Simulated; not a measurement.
# In2Si2O7 (C2/m): the host for defect calculations, part 2 of 3

Aim: the runs on the perfect crystal In2Si2O7 (C2/m) that a defect calculation needs first.

Plane-wave PAW DFT, PBEsol; relaxation of the host's cell and atoms (the session's first sound run).

So far: Starting point; Host cell relaxation.

## Step 3: Dielectric tensors of the host

The response to a uniform electric field gives the electronic dielectric tensor.

This step: plane-wave PAW DFPT, PBEsol; dielectric tensors, Born charges and zone-centre modes of the host.

File eps/input.yaml:

```yaml
crystal:
  lattice:
    - [3.3165542493, -4.3246173852, 0.0030152332]
    - [3.3165542493, 4.3246173852, 0.0030152332]
    - [-1.0404727708, 0.0, 4.608446634]
  atoms:
    - { symbol: In, position: [0.3075872811, 0.6924127189, 0.0] }
    - { symbol: In, position: [0.6924127189, 0.3075872811, 0.0] }
    - { symbol: Si, position: [0.2216743399, 0.2216743399, 0.4097557015] }
    - { symbol: Si, position: [0.7783256601, 0.7783256601, 0.5902442985] }
    - { symbol: O, position: [0.9211007053, 0.6075293854, 0.7813927726] }
    - { symbol: O, position: [0.3924706146, 0.0788992947, 0.2186072274] }
    - { symbol: O, position: [0.0788992947, 0.3924706146, 0.2186072274] }
    - { symbol: O, position: [0.6075293854, 0.9211007053, 0.7813927726] }
    - { symbol: O, position: [0.0, 0.0, 0.5] }
    - { symbol: O, position: [0.6078708846, 0.6078708846, 0.2824915868] }
    - { symbol: O, position: [0.3921291154, 0.3921291154, 0.7175084132] }
basis:
  ecutwfc: 420
hamiltonian:
  xc: pbesol
kpoints:
  mp_grid: { grid: [5, 5, 5] }
scf:
  occupations: { method: fixed }
  max_iter: 100
phonons:
  method: dfpt
  dielectric: true
  rigid_motions: translations
```

Launch:

```sh
$ dft run input.yaml --threads 8 --pin off --max-ram 13189MiB --backend cpu --events-out ev --progress --plain --runs-dir out
```

Numbers of over 12 decimals in the logs are rounded to 6 here.

Log:

```text
[...]
Crystal: 11 atoms, lattice volume = 132.223 Å³
Basis set: ecut = 420 eV, 2579 PW (Γ), exchange–correlation on 80×80×64 points (8 copies of the dense FFT grid, shifted against one another)
Bands: 49, of which v1, the nominal top of the filled ones, is band 38 counted from 1 (37 counted from 0)
Symmetry: 4 space group operations
k-points: 63 of 125 (irreducible under 1 space group operation, time reversal used)
[...]
SCF iter   1: F=—  HF=-16227.315454 eV  |F-HF|=—  |Δ(HF+E_count)|=         —  Δρ=1.41e-2  dr2=2.04e-1  ethr=1.77e-3  ⟨swp⟩=4.7  Hψ=11671  notcnv=0  defer=566
[...]
SCF iter  11: F=-16227.255594 eV  HF=-16227.255594 eV  |F-HF|=0.00e0  |Δ(HF+E_count)|=  1.38e-10  Δρ=6.42e-8  dr2=4.48e-12  ethr=1.00e-12  ⟨swp⟩=15.1  Hψ=20293  notcnv=0
SCF 1 converged in 11 iterations: F = -16227.255594 eV  dr2 = 4.48e-12
[...]
NSCF: frozen V_eff on 10 k-points
DFPT response loops at Γ: preconditioner auto → Resta (q_TF=auto, 2.488 Å⁻¹)  ε∞=4.6 (no band partly filled); β = 1.00, the filter's whole step (`scf.mixing.beta` (0.50) is not read by the response loops at its default; [...]
── the response to a field inside a basis, on 6×6×6 k-points: an SCF that follows is theirs, and a resumed run solves both again ──
Bands: 39, of which v1, the nominal top of the filled ones, is band 38 counted from 1 (37 counted from 0)
k-points: 63 of 216
[...]
Eigensolver: Dense (63 Hₖ)
SCF iter   1: F=—  HF=-16227.032213 eV  |F-HF|=—  |Δ(HF+E_count)|=         —  Δρ=5.27e-4  dr2=9.64e-5  ethr=1.00e-1
[...]
SCF iter   5: F=-16227.032338 eV  HF=-16227.032338 eV  |F-HF|=7.98e-9  |Δ(HF+E_count)|=   3.13e-7  Δρ=7.04e-6  dr2=6.32e-8  ethr=5.00e-10
SCF 1 converged in 5 iterations: F = -16227.032338 eV  dr2 = 6.32e-8
[...]
SCF converged after 11 iterations
Free energy (F): -16227.255594 eV
[...]
Internal energy: -16227.255594 eV  (E = F + TS)
E sigma→0 (E₀):  -16227.255594 eV
Fermi energy:    6.262898 eV
[...]
--- Band table (eV; the first three rows and the last of 63) ---
[...]
[... further k-points left out ...]
--- Phonons (Γ-DFPT): 15 representative perturbations + reference, on 63 of 125 k-points (Σ response iterations 58) ---
  k mesh reduced under 1 symmetry operation, with k and −k counted as one. Each operation leaves every solved perturbation unchanged. A smaller set is not considered because the run solves the response to a homogeneous field
  ASR residual: 6.187e-5 → 0.000e0 eV/Å²; symmetrization residual: 1.096e-5 eV/Å²
  ASR residual per site (eV/Å²): 9.47e-6 9.47e-6 1.79e-5 1.79e-5 6.15e-5 6.15e-5 6.15e-5 6.15e-5 3.12e-5 6.19e-5 6.19e-5
  Γ frequencies (cm⁻¹): 0.00 0.00 0.00 106.37 132.78 133.52 170.17 173.50 182.90 200.12 202.21 256.77 298.82 333.37 350.85 352.49 378.77 428.64 435.51 444.85 458.65 465.81 498.12 505.92 548.53 655.04 812.85 850.18 882.53 903.93 915.06 928.93 1121.56
  ε∞ (high-frequency dielectric tensor):
        3.691775    -0.000000     0.046868
       -0.000000     3.497589    -0.000000
        0.046868    -0.000000     3.356793
  ε⁰ (static dielectric tensor: ions relaxed, cell fixed):
       11.038033    -0.000000    -1.112582
       -0.000000     8.852554     0.000000
       -1.112582     0.000000     8.649361
  ε⁰ − ε∞ (ionic part):
        7.346258     0.000000    -1.159450
        0.000000     5.354965     0.000000
       -1.159450     0.000000     5.292567
  softest optical mode at Γ: 106.37 cm⁻¹; the repairs (sum rule, projections) moved no ω² at Γ by more than (2.71 cm⁻¹)²
  Born effective charges Z* (e; rows j = field, columns β = displacement):
    site 0:
         3.61207   -0.00000   -0.01228
        -0.00000    3.43709   -0.00000
         0.07952   -0.00000    3.00899
    site 1:
         3.61207   -0.00000   -0.01228
        -0.00000    3.43709   -0.00000
         0.07952   -0.00000    3.00899
    site 2:
         3.53969   -0.00000    0.01545
        -0.00000    3.31126   -0.00000
        -0.15194   -0.00000    3.64865
    site 3:
         3.53969   -0.00000    0.01545
        -0.00000    3.31126   -0.00000
        -0.15194   -0.00000    3.64865
    site 4:
        -1.86140    0.07761    0.09700
         0.11849   -2.18395    0.67718
         0.14425    0.70323   -1.74252
    site 5:
        -1.86140   -0.07761    0.09700
        -0.11849   -2.18395   -0.67718
         0.14425   -0.70323   -1.74252
    site 6:
        -1.86140    0.07761    0.09700
         0.11849   -2.18395    0.67718
         0.14425    0.70323   -1.74252
    site 7:
        -1.86140   -0.07761    0.09700
        -0.11849   -2.18395   -0.67718
         0.14425   -0.70323   -1.74252
    site 8:
        -3.35157    0.00000    0.60761
         0.00000   -1.17109    0.00000
         0.61965    0.00000   -1.42456
    site 9:
        -1.75318    0.00000   -0.50097
         0.00000   -1.79490    0.00000
        -0.52590    0.00000   -2.46031
    site 10:
        -1.75318    0.00000   -0.50097
[...]
Z* charge neutrality: 1.983e-2 e pre-enforcement
  solved inside a basis spanned on kpoints, on 6×6×6 k-points, its susceptibility summed on 8×8×10: ε∞ is read to err by 1.8e-2, Z* by 1.8e-2 e (field_mesh: kpoints solves on kpoints); Z* is corrected for what the basis lacks
  optical modes at Γ without the LO–TO term, one row a degenerate level:
      ω (cm⁻¹)  modes    IR ((D/Å)²/amu)
[...]
optical modes at Γ + LO–TO along q̂ = [1.0000, 0.0000, 0.0000]:
      ω (cm⁻¹)  modes    IR ((D/Å)²/amu)
[...]
optical modes at Γ + LO–TO along q̂ = [0.0000, 1.0000, 0.0000]:
      ω (cm⁻¹)  modes    IR ((D/Å)²/amu)
[...]
optical modes at Γ + LO–TO along q̂ = [0.0000, 0.0000, 1.0000]:
      ω (cm⁻¹)  modes    IR ((D/Å)²/amu)
[...]
465.81      1             5.1567
        498.17      1            25.2501
        505.92      1             0.0000
        548.53      1             4.7581
        655.04      1             0.0000
        818.32      1             7.6664
        850.18      1            44.0909
        903.93      1             0.0000
        915.06      1             0.0000
        928.93      1             0.0000
       1006.58      1            54.9536
       1133.97      1            29.8853
```

Run time: 4.7 min. Hardware: 8 threads of Arm Neoverse N1, shared host; peak memory 2.1 GiB.

In the SCF lines HF is the Harris–Foulkes energy and dr2 the Hartree energy of the density residual, in eV; the loop may stop once dr2 is under the threshold and the program's other checks hold. Hψ counts applications of the Hamiltonian.

Electronic dielectric tensor:

```
3.69 0.00 0.05
0.00 3.50 0.00
0.05 0.00 3.36
```

Static dielectric tensor:

```
11.04  0.00 -1.11
 0.00  8.85  0.00
-1.11  0.00  8.65
```

The principal values of the electronic dielectric tensor are 3.35, 3.50 and 3.70. The principal values of the static dielectric tensor are 8.21, 8.85 and 11.48.

## Step 4: Primitive cell on a dense mesh

A dense mesh gives the host's converged energy, against which the supercell's sampling is tested.

This step: plane-wave PAW DFT, PBEsol; single point of the host's primitive cell on a dense mesh.

dense/input.yaml, as its differences from eps/input.yaml of step 3:

```diff
@@ -19,2 +19,3 @@
   ecutwfc: 420
+  xc_grid: 2
 hamiltonian:
@@ -22,9 +23,5 @@
 kpoints:
-  mp_grid: { grid: [5, 5, 5] }
+  mp_grid: { grid: [6, 6, 6] }
 scf:
-  occupations: { method: fixed }
-  max_iter: 100
-phonons:
-  method: dfpt
-  dielectric: true
-  rigid_motions: translations
+  occupations: { method: fermi_dirac, width: 0.01 }
+  max_iter: 80
```

Log:

```text
[...]
Crystal: 11 atoms, lattice volume = 132.223 Å³
Basis set: ecut = 420 eV, 2579 PW (Γ), exchange–correlation on 80×80×64 points (8 copies of the dense FFT grid, shifted against one another)
Bands: 49, of which v1, the nominal top of the filled ones, is band 38 counted from 1 (37 counted from 0)
Symmetry: 4 space group operations
[...]
k-points: 68 of 216
[...]
SCF iter   1: F=—  HF=-16227.315300 eV  |F-HF|=—  |Δ(HF+E_count)|=         —  Δρ=1.41e-2  dr2=2.03e-1  ethr=1.77e-3  ⟨swp⟩=6.6  Hψ=15114  notcnv=0  defer=37
[...]
SCF iter   8: F=-16227.255506 eV  HF=-16227.255506 eV  |F-HF|=3.71e-8  |Δ(HF+E_count)|=   2.76e-8  Δρ=4.84e-6  dr2=3.09e-8  ethr=1.74e-10  ⟨swp⟩=1.0  Hψ=9038  notcnv=0
SCF 1 converged in 8 iterations: F = -16227.255506 eV  dr2 = 3.09e-8
[...]
SCF converged after 8 iterations
Free energy (F): -16227.255506 eV
[...]
Internal energy: -16227.255506 eV  (E = F + TS)
E sigma→0 (E₀):  -16227.255506 eV
Fermi energy:    7.704405 eV
[...]
```

Wall time 5.6 s (8 threads); peak memory 0.83 GiB; 42 s of CPU time.

## Step 5: Self-consistent run

This step: plane-wave PAW DFT, PBEsol; single point of the defect-free supercell, a test of its k-points.

System of this step: In2Si2O7 (C2/m). The cell holds 44 atoms: 8 In, 8 Si and 28 O. Cell: a = 9.855 Å, b = 7.251 Å, c = 10.900 Å, α = 62.0°, β = 50.8°, γ = 77.5°.

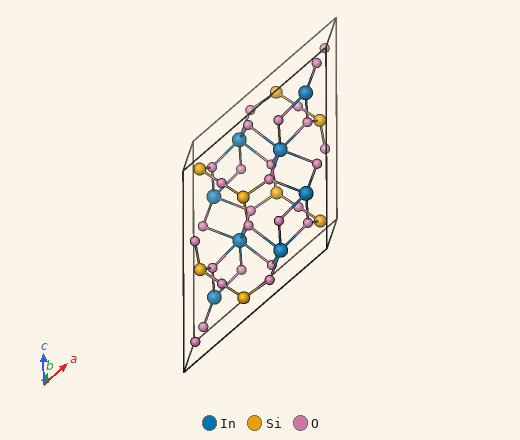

The cell of this step (indium blue, silicon orange, oxygen pink). Bonds to atoms that aren't drawn are left out.

File pristine.sampling/input.yaml:

```yaml
crystal:
  lattice:
    - [-1.0404727708, 8.6492347704, 4.608446634]
    - [5.5926357278, 0.0, 4.6144771005]
    - [6.6331084986, 8.6492347704, 0.0060304665]
  atoms:
    - { symbol: In, position: [0.3462063595, 0.6537936405, 0.3462063595] }
    - { symbol: In, position: [0.3462063595, 0.6537936405, 0.8462063595] }
    - { symbol: In, position: [0.8462063595, 0.1537936405, 0.3462063595] }
    - { symbol: In, position: [0.8462063595, 0.1537936405, 0.8462063595] }
    - { symbol: In, position: [0.1537936405, 0.8462063595, 0.1537936405] }
    - { symbol: In, position: [0.1537936405, 0.8462063595, 0.6537936405] }
    - { symbol: In, position: [0.6537936405, 0.3462063595, 0.1537936405] }
    - { symbol: In, position: [0.6537936405, 0.3462063595, 0.6537936405] }
    - { symbol: Si, position: [0.0940406808, 0.3157150207, 0.4059593192] }
    - { symbol: Si, position: [0.0940406808, 0.3157150207, 0.9059593192] }
    - { symbol: Si, position: [0.5940406808, 0.8157150207, 0.4059593192] }
    - { symbol: Si, position: [0.5940406808, 0.8157150207, 0.9059593192] }
    - { symbol: Si, position: [0.4059593192, 0.1842849793, 0.0940406808] }
    - { symbol: Si, position: [0.4059593192, 0.1842849793, 0.5940406808] }
    - { symbol: Si, position: [0.9059593192, 0.6842849793, 0.0940406808] }
    - { symbol: Si, position: [0.9059593192, 0.6842849793, 0.5940406808] }
    - { symbol: O, position: [0.4301460336, 0.3512467389, 0.4130683064] }
    - { symbol: O, position: [0.4301460336, 0.3512467389, 0.9130683064] }
    - { symbol: O, position: [0.9301460336, 0.8512467389, 0.4130683064] }
    - { symbol: O, position: [0.9301460336, 0.8512467389, 0.9130683064] }
    - { symbol: O, position: [0.4130683064, 0.805538921, 0.4301460336] }
    - { symbol: O, position: [0.4130683064, 0.805538921, 0.9301460336] }
    - { symbol: O, position: [0.9130683064, 0.305538921, 0.4301460336] }
    - { symbol: O, position: [0.9130683064, 0.305538921, 0.9301460336] }
    - { symbol: O, position: [0.0698539664, 0.1487532611, 0.0869316936] }
    - { symbol: O, position: [0.0698539664, 0.1487532611, 0.5869316936] }
    - { symbol: O, position: [0.5698539664, 0.6487532611, 0.0869316936] }
    - { symbol: O, position: [0.5698539664, 0.6487532611, 0.5869316936] }
    - { symbol: O, position: [0.0869316936, 0.694461079, 0.0698539664] }
    - { symbol: O, position: [0.0869316936, 0.694461079, 0.5698539664] }
    - { symbol: O, position: [0.5869316936, 0.194461079, 0.0698539664] }
    - { symbol: O, position: [0.5869316936, 0.194461079, 0.5698539664] }
    - { symbol: O, position: [0.25, 0.25, 0.25] }
    - { symbol: O, position: [0.25, 0.25, 0.75] }
    - { symbol: O, position: [0.75, 0.75, 0.25] }
    - { symbol: O, position: [0.75, 0.75, 0.75] }
    - { symbol: O, position: [0.3373103511, 0.9451812357, 0.1626896489] }
    - { symbol: O, position: [0.3373103511, 0.9451812357, 0.6626896489] }
    - { symbol: O, position: [0.8373103511, 0.4451812357, 0.1626896489] }
    - { symbol: O, position: [0.8373103511, 0.4451812357, 0.6626896489] }
    - { symbol: O, position: [0.1626896489, 0.5548187643, 0.3373103511] }
    - { symbol: O, position: [0.1626896489, 0.5548187643, 0.8373103511] }
    - { symbol: O, position: [0.6626896489, 0.0548187643, 0.3373103511] }
    - { symbol: O, position: [0.6626896489, 0.0548187643, 0.8373103511] }
basis:
  ecutwfc: 420
  xc_grid: 2
hamiltonian:
  xc: pbesol
kpoints:
  mp_grid: { grid: [1, 1, 1], shift: [0.25, 0.25, 0.25] }
scf:
  occupations: { method: fermi_dirac, width: 0.01 }
  max_iter: 80
```

Log:

```text
[...]
Crystal: 44 atoms, lattice volume = 528.894 Å³
Basis set: ecut = 420 eV, 10349 PW (Γ), exchange–correlation on 144×100×150 points (8 copies of the dense FFT grid, shifted against one another)
Bands: 196, of which v1, the nominal top of the filled ones, is band 152 counted from 1 (151 counted from 0)
Symmetry: 8 space group operations
k-points: 1
[...]
SCF iter   1: F=—  HF=-64909.181328 eV  |F-HF|=—  |Δ(HF+E_count)|=         —  Δρ=1.41e-2  dr2=8.11e-1  ethr=1.77e-3  ⟨swp⟩=5.0  Hψ=823  notcnv=0  defer=31
[...]
SCF iter   8: F=-64908.944418 eV  HF=-64908.944418 eV  |F-HF|=1.43e-7  |Δ(HF+E_count)|=   4.54e-8  Δρ=4.85e-6  dr2=1.24e-7  ethr=1.74e-10  ⟨swp⟩=1.0  Hψ=492  notcnv=0
SCF 1 converged in 8 iterations: F = -64908.944418 eV  dr2 = 1.24e-7
[...]
SCF converged after 8 iterations
Free energy (F): -64908.944418 eV
[...]
Internal energy: -64908.944418 eV  (E = F + TS)
E sigma→0 (E₀):  -64908.944418 eV
Fermi energy:    7.969541 eV
[...]
```

Elapsed: 2.6 s, on 8 threads; peak memory 0.97 GiB.

This step gave:

```
energy over dense mesh : 0.001764 eV/atom
```

(Continued in part 3 of 3.)

[Logs are printed without paths, hosts, clocks, repeated set-up lines and the standing remarks that a program may print on its own settings, such as how far it seeks lower states.]

[Hosts, paths, dates, database ids (printed as entryN), source tags and the programs' standing remarks are cut or masked in the printed files.]

[Runs of the host that timed out are not shown.]

[For some hosts the program warned that the k-mesh of the response run may be too coarse for force constants and the static dielectric constant; such warnings are not always shown.]
